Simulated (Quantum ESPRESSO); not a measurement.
## Grüneisen parameters and expansion of HfO2 (Fm-3m)

Which modes of HfO2 drive its thermal expansion?

Calculated with Quantum ESPRESSO 7.5; DFT PBEsol, scalar-relativistic, plane waves, GBRV ultrasoft pseudopotentials.

**1. The structure**

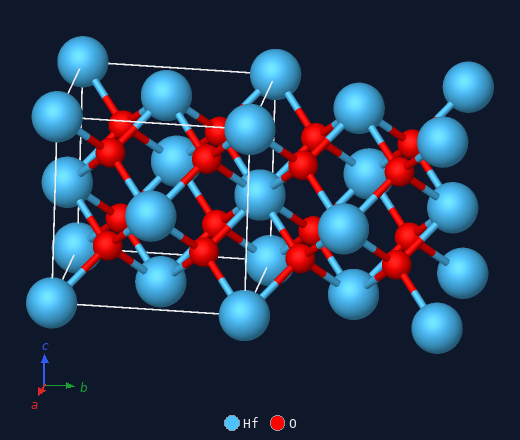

Start, viewed slightly off an axis; hafnium blue, oxygen red. 1×2×1 cells are drawn. This picture shows the conventional cell, with its axes. Some periodic images of atoms are drawn too.

Structure file:

```cif
data_structure
_symmetry_space_group_name_H-M 'Fm-3m'
_symmetry_Int_Tables_number 225
_cell_length_a 5.1150
_cell_length_b 5.1150
_cell_length_c 5.1150
_cell_angle_alpha 90.000
_cell_angle_beta 90.000
_cell_angle_gamma 90.000
_cell_volume 133.82
loop_
_atom_site_label
_atom_site_type_symbol
_atom_site_symmetry_multiplicity
_atom_site_Wyckoff_symbol
_atom_site_fract_x
_atom_site_fract_y
_atom_site_fract_z
_atom_site_occupancy
Hf1 Hf 4 a 0.00000 0.00000 0.00000 1
O1 O 8 c 0.25000 0.75000 0.75000 1
```

**2. A first coarse run**

A cheap single point shows whether the cell is a metal or an insulator and how far it is from rest; that sets the k-mesh and the occupations of what follows.

File probe.in:

```
&control
   calculation = 'scf'
   prefix = 'x'
   outdir = './tmp'
   pseudo_dir = './pseudo'
   tprnfor = .true.
   tstress = .true.
   verbosity = 'high'
/
&system
   ibrav = 0
   nat = 3
   ntyp = 2
   ecutwfc = 45.0
   ecutrho = 270.0
   occupations = 'smearing'
   smearing = 'gaussian'
   degauss = 0.01
/
&electrons
   conv_thr = 1.0d-07
   mixing_beta = 0.7
   electron_maxstep = 100
/
ATOMIC_SPECIES
 Hf    178.4900  Hf.upf
 O      15.9990  O.upf
CELL_PARAMETERS angstrom
     0.000000000    2.557500000    2.557500000
     2.557500000    0.000000000    2.557500000
     2.557500000    2.557500000    0.000000000
ATOMIC_POSITIONS crystal
 Hf     0.000000000   0.000000000   0.000000000
 O      0.250000000   0.250000000   0.250000000
 O      0.750000000   0.750000000   0.750000000
K_POINTS automatic
 6 6 6 0 0 0
```

Launch:

```sh
$ OMP_NUM_THREADS=1 mpirun -n 4 pw.x -nk 4 -in probe.in > probe.out
```

Log:

```text
Program PWSCF v.7.5

     This program is part of the open-source Quantum ESPRESSO suite
     for quantum simulation of materials; please cite
         "P. Giannozzi et al., J. Phys.:Condens. Matter 21 395502 (2009);
         "P. Giannozzi et al., J. Phys.:Condens. Matter 29 465901 (2017);
         "P. Giannozzi et al., J. Chem. Phys. 152 154105 (2020);
     in publications or presentations arising from this work. More details at

     Message from routine setup:
     using ibrav=0 with symmetry is DISCOURAGED, use correct ibrav instead

     G-vector sticks info
     --------------------
     sticks:   dense  smooth     PW     G-vecs:    dense   smooth      PW
     Sum         859     583    187                16865     9257    1639

     Using Slab Decomposition

     bravais-lattice index     =            0
     lattice parameter (alat)  =       6.8349  a.u.
     unit-cell volume          =     225.7738 (a.u.)^3
     number of atoms/cell      =            3
     number of atomic types    =            2
     number of electrons       =        24.00
     number of Kohn-Sham states=           16
     kinetic-energy cutoff     =      45.0000  Ry
     charge density cutoff     =     270.0000  Ry
     scf convergence threshold =      1.0E-07
     mixing beta               =       0.7000
     number of iterations used =            8  plain     mixing
     Exchange-correlation= SLA  PW   PSX  PSC
                           (   1   4  10   8   0   0   0)

     celldm(1)=   6.834858  celldm(2)=   0.000000  celldm(3)=   0.000000
     celldm(4)=   0.000000  celldm(5)=   0.000000  celldm(6)=   0.000000

     crystal axes: (cart. coord. in units of alat)
               a(1) = (   0.000000   0.707107   0.707107 )
               a(2) = (   0.707107   0.000000   0.707107 )
               a(3) = (   0.707107   0.707107   0.000000 )

     reciprocal axes: (cart. coord. in units 2 pi/alat)
               b(1) = ( -0.707107  0.707107  0.707107 )
               b(2) = (  0.707107 -0.707107  0.707107 )
               b(3) = (  0.707107  0.707107 -0.707107 )

     PseudoPot. # 1 for Hf read from file:
     ./pseudo/Hf.upf
     Pseudo is Ultrasoft + core correction, Zval = 12.0
     Using radial grid of  921 points,  8 beta functions with:
                l(1) =   0
                l(2) =   0
                l(3) =   0
                l(4) =   1
                l(5) =   1
                l(6) =   2
                l(7) =   2
                l(8) =   3
     Q(r) pseudized with  6 coefficients,  rinner =    1.200   1.200   1.200
                                                       1.200   1.200   1.200
                                                       1.200

     PseudoPot. # 2 for O  read from file:
     ./pseudo/O.upf
     Pseudo is Ultrasoft + core correction, Zval =  6.0
     Using radial grid of  737 points,  5 beta functions with:
                l(1) =   0
                l(2) =   0
                l(3) =   1
                l(4) =   1
                l(5) =   2
     Q(r) pseudized with  8 coefficients,  rinner =    0.900   0.900   0.900
                                                       0.900   0.900

     atomic species   valence    mass     pseudopotential
     Hf               12.00   178.49000     Hf( 1.00)
     O                 6.00    15.99900     O ( 1.00)

     48 Sym. Ops., with inversion, found

                                    s                        frac. trans.

      isym =  1     identity

 cryst.   s( 1) = (     1          0          0      )
                  (     0          1          0      )
                  (     0          0          1      )

 cart.    s( 1) = (  1.0000000 -0.0000000  0.0000000 )
                  ( -0.0000000  1.0000000  0.0000000 )
                  ( -0.0000000  0.0000000  1.0000000 )

      isym =  2     180 deg rotation - cart. axis [0,0,1]

 cryst.   s( 2) = (     0          1         -1      )
                  (     1          0         -1      )
                  (     0          0         -1      )

 cart.    s( 2) = ( -1.0000000  0.0000000  0.0000000 )
                  (  0.0000000 -1.0000000  0.0000000 )
                  (  0.0000000 -0.0000000  1.0000000 )

      isym =  3     180 deg rotation - cart. axis [0,1,0]

 cryst.   s( 3) = (     0         -1          1      )
                  (     0         -1          0      )
                  (     1         -1          0      )

 cart.    s( 3) = ( -1.0000000 -0.0000000 -0.0000000 )
                  (  0.0000000  1.0000000 -0.0000000 )
                  (  0.0000000  0.0000000 -1.0000000 )

      isym =  4     180 deg rotation - cart. axis [1,0,0]

 cryst.   s( 4) = (    -1          0          0      )
                  (    -1          0          1      )
                  (    -1          1          0      )

 cart.    s( 4) = (  1.0000000  0.0000000 -0.0000000 )
                  ( -0.0000000 -1.0000000 -0.0000000 )
                  ( -0.0000000 -0.0000000 -1.0000000 )

      isym =  5     180 deg rotation - cart. axis [1,1,0]

 cryst.   s( 5) = (    -1          0          1      )
[...]
cart.    s( 5) = ( -0.0000000  1.0000000 -0.0000000 )
[...]
isym =  6     180 deg rotation - cart. axis [1,-1,0]

 cryst.   s( 6) = (     0         -1          0      )
[...]
cart.    s( 6) = (  0.0000000 -1.0000000 -0.0000000 )
[...]
isym =  7      90 deg rotation - cart. axis [0,0,-1]

 cryst.   s( 7) = (     0          1          0      )
[...]
cart.    s( 7) = (  0.0000000  1.0000000  0.0000000 )
[...]
isym =  8      90 deg rotation - cart. axis [0,0,1]

 cryst.   s( 8) = (     1          0         -1      )
[...]
cart.    s( 8) = ( -0.0000000 -1.0000000  0.0000000 )
[...]
isym =  9     180 deg rotation - cart. axis [1,0,1]

 cryst.   s( 9) = (    -1          1          0      )
[...]
cart.    s( 9) = (  0.0000000  0.0000000  1.0000000 )
[...]
isym = 10     180 deg rotation - cart. axis [-1,0,1]

 cryst.   s(10) = (     0          0         -1      )
[...]
cart.    s(10) = ( -0.0000000  0.0000000 -1.0000000 )
[...]
isym = 11      90 deg rotation - cart. axis [0,1,0]

 cryst.   s(11) = (     0          0          1      )
[...]
cart.    s(11) = ( -0.0000000 -0.0000000  1.0000000 )
[...]
isym = 12      90 deg rotation - cart. axis [0,-1,0]

[...]
1.0000   1.0000   1.0000   1.0000   0.0000   0.0000   0.0000   0.0000

          k =-0.3536-0.3536 0.3536 (  1158 PWs)   bands (ev):

   -49.2673 -18.1701 -17.8215 -17.8215  -5.3981  -4.3659   7.6500   7.6500
     8.8251   9.1568  10.0486  10.0486  16.3465  16.3465  18.6361  20.6161

     occupation numbers
     1.0000   1.0000   1.0000   1.0000   1.0000   1.0000   1.0000   1.0000
     1.0000   1.0000   1.0000   1.0000   0.0000   0.0000   0.0000   0.0000

          k = 0.2357 0.0000-0.0000 (  1162 PWs)   bands (ev):

[...]
occupation numbers
[...]
k = 0.3536 0.1179-0.1179 (  1151 PWs)   bands (ev):

[...]
occupation numbers
[...]
k =-0.2357-0.4714 0.4714 (  1153 PWs)   bands (ev):

[...]
occupation numbers
[...]
k =-0.1179-0.3536 0.3536 (  1144 PWs)   bands (ev):

[...]
occupation numbers
[...]
k = 0.0000-0.2357 0.2357 (  1147 PWs)   bands (ev):

[...]
occupation numbers
[...]
k = 0.4714 0.0000-0.0000 (  1150 PWs)   bands (ev):

[...]
occupation numbers
[...]
k =-0.1179-0.5893 0.5893 (  1149 PWs)   bands (ev):

[...]
occupation numbers
[...]
k =-0.0000-0.4714 0.4714 (  1141 PWs)   bands (ev):

[...]
occupation numbers
[...]
k =-0.7071 0.0000 0.0000 (  1162 PWs)   bands (ev):

[...]
occupation numbers
[...]
k =-0.2357-0.4714 0.7071 (  1151 PWs)   bands (ev):

[...]
occupation numbers
[...]
k =-0.1179-0.3536 0.5893 (  1152 PWs)   bands (ev):

   -49.2642 -18.0837 -17.9891 -17.8651  -4.8885  -4.6279   6.9658   7.0166
     8.7922   9.5027  10.6555  11.1047  16.3896  16.8289  18.6958  19.2699

     occupation numbers
     1.0000   1.0000   1.0000   1.0000   1.0000   1.0000   1.0000   1.0000
     1.0000   1.0000   1.0000   1.0000   0.0000   0.0000   0.0000   0.0000

          k =-0.7071 0.2357 0.0000 (  1154 PWs)   bands (ev):

   -49.2632 -18.1182 -17.9670 -17.8907  -4.8015  -4.6260   6.0706   7.5169
     8.8712   9.8383  10.4708  11.7220  16.1822  17.0646  18.4654  19.1368

     occupation numbers
     1.0000   1.0000   1.0000   1.0000   1.0000   1.0000   1.0000   1.0000
     1.0000   1.0000   1.0000   1.0000   0.0000   0.0000   0.0000   0.0000

     the Fermi energy is    14.1204 ev

!    total energy              =    -223.47684373 Ry
     estimated scf accuracy    <          9.1E-09 Ry
     smearing contrib. (-TS)   =      -0.00000000 Ry
     internal energy E=F+TS    =    -223.47684373 Ry

     The total energy is F=E-TS. E is the sum of the following terms:
     one-electron contribution =     -27.06569405 Ry
     hartree contribution      =      27.86567692 Ry
     xc contribution           =     -89.81010037 Ry
     ewald contribution        =    -134.46672623 Ry

     convergence has been achieved in   9 iterations

     negative rho (up, down):  1.170E-01 0.000E+00

     Forces acting on atoms (cartesian axes, Ry/au):

     atom    1 type  1   force =    -0.00000000   -0.00000000    0.00000000
     atom    2 type  2   force =     0.00000000   -0.00000000    0.00000000
     atom    3 type  2   force =     0.00000000    0.00000000   -0.00000000
     The non-local contrib.  to forces
     atom    1 type  1   force =     0.00000000    0.00000000    0.00000000
     atom    2 type  2   force =    -0.00000000    0.00000000    0.00000000
     atom    3 type  2   force =     0.00000000   -0.00000000   -0.00000000
     The ionic contribution  to forces
     atom    1 type  1   force =    -0.00000000   -0.00000000   -0.00000000
     atom    2 type  2   force =    -0.00000000   -0.00000000   -0.00000000
     atom    3 type  2   force =     0.00000000    0.00000000   -0.00000000
     The local contribution  to forces
     atom    1 type  1   force =    -0.00000000    0.00000000   -0.00000000
     atom    2 type  2   force =     0.00000000    0.00000000    0.00000000
     atom    3 type  2   force =     0.00000000    0.00000000    0.00000000
     The core correction contribution to forces
     atom    1 type  1   force =     0.00000000    0.00000000   -0.00000000
     atom    2 type  2   force =     0.00000000   -0.00000000    0.00000000
     atom    3 type  2   force =    -0.00000000   -0.00000000    0.00000000
     The Hubbard contrib.    to forces
     atom    1 type  1   force =     0.00000000    0.00000000    0.00000000
     atom    2 type  2   force =     0.00000000    0.00000000    0.00000000
     atom    3 type  2   force =     0.00000000    0.00000000    0.00000000
     The SCF correction term to forces
     atom    1 type  1   force =     0.00000000   -0.00000000   -0.00000000
     atom    2 type  2   force =    -0.00000000    0.00000000    0.00000000
     atom    3 type  2   force =     0.00000000   -0.00000000    0.00000000

     Total force =     0.000000     Total SCF correction =     0.000000

     Computing stress (Cartesian axis) and pressure

     negative rho (up, down):  1.170E-01 0.000E+00
          total   stress  (Ry/bohr**3)                   (kbar)     P=     -123.29
  -0.00083808   0.00000000  -0.00000000         -123.29        0.00       -0.00
   0.00000000  -0.00083808  -0.00000000            0.00     -123.29       -0.00
  -0.00000000  -0.00000000  -0.00083808           -0.00       -0.00     -123.29

     kinetic stress (kbar)  28027.78     -0.00     -0.00
                               -0.00  28027.78     -0.00
                               -0.00     -0.00  28027.78

     local   stress (kbar)  11056.24     -0.00      0.00
                               -0.00  11056.24      0.00
                                0.00      0.00  11056.24

     nonloc. stress (kbar)  -7963.07     -0.00      0.00
                               -0.00  -7963.07     -0.00
                                0.00      0.00  -7963.07

     hartree stress (kbar)   6052.05      0.00      0.00
                                0.00   6052.05      0.00
                                0.00      0.00   6052.05

     exc-cor stress (kbar)  33961.26     -0.00      0.00
                               -0.00  33961.26      0.00
                                0.00      0.00  33961.26

     corecor stress (kbar) -42053.20     -0.00     -0.00
                               -0.00 -42053.20     -0.00
                               -0.00     -0.00 -42053.20

     ewald   stress (kbar) -29204.36      0.00      0.00
                                0.00 -29204.36      0.00
                                0.00      0.00 -29204.36

     hubbard stress (kbar)      0.00      0.00      0.00
                                0.00      0.00      0.00
[...]
DFT-D   stress (kbar)      0.00      0.00      0.00
[...]
XDM     stress (kbar)      0.00      0.00      0.00
[...]
dft-nl  stress (kbar)      0.00      0.00      0.00
                                0.00      0.00      0.00
                                0.00      0.00      0.00

     TS-vdW  stress (kbar)      0.00      0.00      0.00
                                0.00      0.00      0.00
                                0.00      0.00      0.00

     MDB     stress (kbar)      0.00      0.00      0.00
                                0.00      0.00      0.00
                                0.00      0.00      0.00

     3D-RISM stress (kbar)      0.00      0.00      0.00
                                0.00      0.00      0.00
                                0.00      0.00      0.00

     Writing all to output data dir ./tmp/x.save/ :
     XML data file, charge density, pseudopotentials, collected wavefunctions

   JOB DONE.
```

Wall time 3.4 s (4 MPI ranks of Arm Neoverse V1, shared host); 13 s of CPU time.

A gap read on the k-mesh alone can miss the band edges.

This step gave:

```yaml
volume_per_atom: 11.15 Å³
pressure: -12.33 GPa
gap_on_the_k_mesh: 3.643 eV
```

The start is under -12 GPa at this level and looks like an insulator or semiconductor on this mesh.

(Part 1 of 8 ends here.)

[Logs are printed without paths, hosts, clocks, repeated set-up lines and the standing remarks that a program may print on its own settings, such as how far it seeks lower states.]

[Hosts, paths, dates, database ids (printed as entryN), source tags and the programs' standing remarks are cut or masked in the printed files.]

[A step with changed settings may run another functional than the one named; its input shows which.]

[Of the runs on displaced cells, only some may be shown.]
